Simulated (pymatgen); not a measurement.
# Which form of NaTiFeO₄?

NaTiFeO₄ is shown here in two structures: orthorhombic Pnma with a = 9.135 Å, b = 2.972 Å and c = 11.328 Å, and orthorhombic Pmc2₁ with a = 2.993 Å, b = 10.847 Å and c = 9.298 Å; both cells were computed by DFT. Both are simulations from the crystal structure: X-rays of 0.4138 Å, from 1° to 10°, kinematic theory, B factors of 0.4 to 0.8 Å². Lines under 2 % of the strongest are left out.

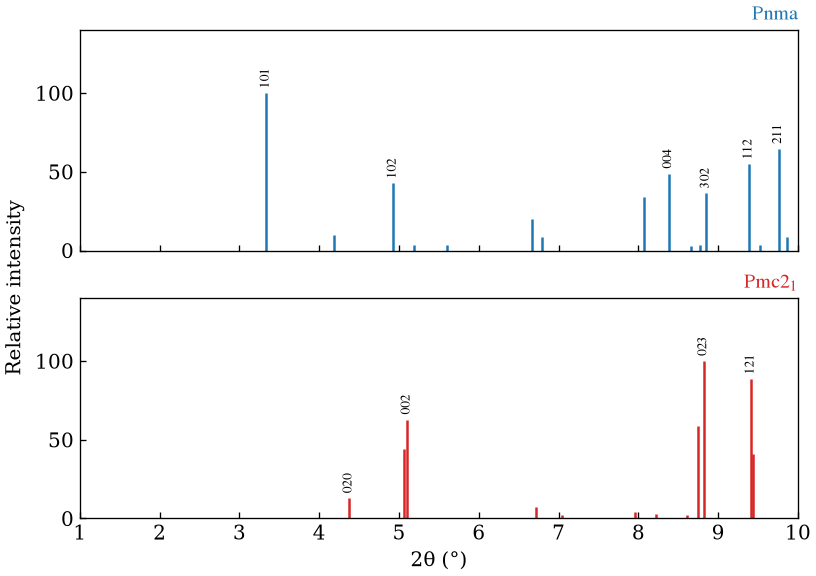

A line at 3.33° (100 %) points to Pnma: Pmc2₁ has none within 0.6° of it. The Pnma form takes 11.0 Å³ an atom, the Pmc2₁ form 10.8 Å³. The simulation doesn't tell which of the two is stable.

Measured cost of the runs behind these results (pymatgen, X-ray powder pattern, NaTiFeO4): 2 runs, 1.5 s each, on 1 thread of Arm Neoverse V1, shared host.
